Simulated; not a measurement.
# Vibrational spectrum of crystalline ZnSe

Stilleite (ZnSe), cubic, space group F4̄3m (No. 216), with a = 5.567 Å. The plot shows phonons computed with LDA from displaced atoms in supercells that cover a 6 × 6 × 6 mesh of wavevectors (a plane-wave cutoff of 420 eV and 12 × 12 × 12 k-points for the unit cell), at the computed lattice constants.

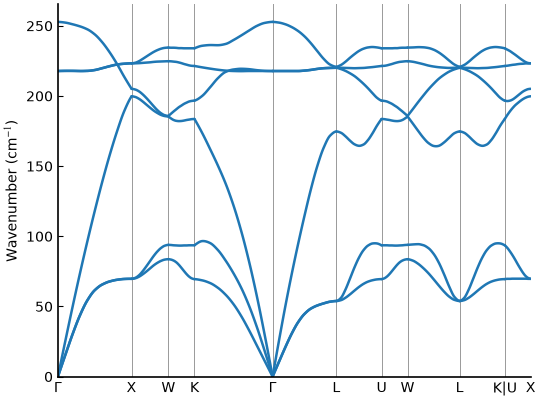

The slopes of the acoustic branches next to Γ give speeds of sound towards X of 2.6 km/s for the two transverse waves and 4.2 km/s for the longitudinal one. Along Γ–X, for example, the two lowest branches coincide: they are the transverse acoustic pair, which reaches 69.7 cm⁻¹ at X. The zero-point energy comes to 29.7 meV per atom. The LO–TO splitting is included. It puts the highest mode at Γ, approached from X, at 253 cm⁻¹; without it all modes there would lie at 218 cm⁻¹ or below.

| point | frequencies (cm⁻¹) |
| --- | --- |
| Γ | 0.0 (3×), 218 (2×), 253 |
| X | 69.7 (2×), 200, 205, 223 (2×) |
| W | 83.7, 93.9, 185, 186, 225, 234 |
| K | 69.5, 93.6, 184, 197, 221, 234 |
| L | 53.9 (2×), 175, 220 (2×), 221 |
| U | 69.5, 93.6, 184, 197, 221, 234 |

The run (finite-displacement phonons and thermal conductivity, LDA, ZnSe, 2 atoms in the unit cell, k-mesh 12×12×12, cutoff 420 eV, q-mesh 6×6×6, third-order supercell 3×3×3, dense mesh 19×19×19) took 26 min on 1 × NVIDIA GB200 (shared by up to 2 runs) with 18 threads of Arm Neoverse V2, shared host.
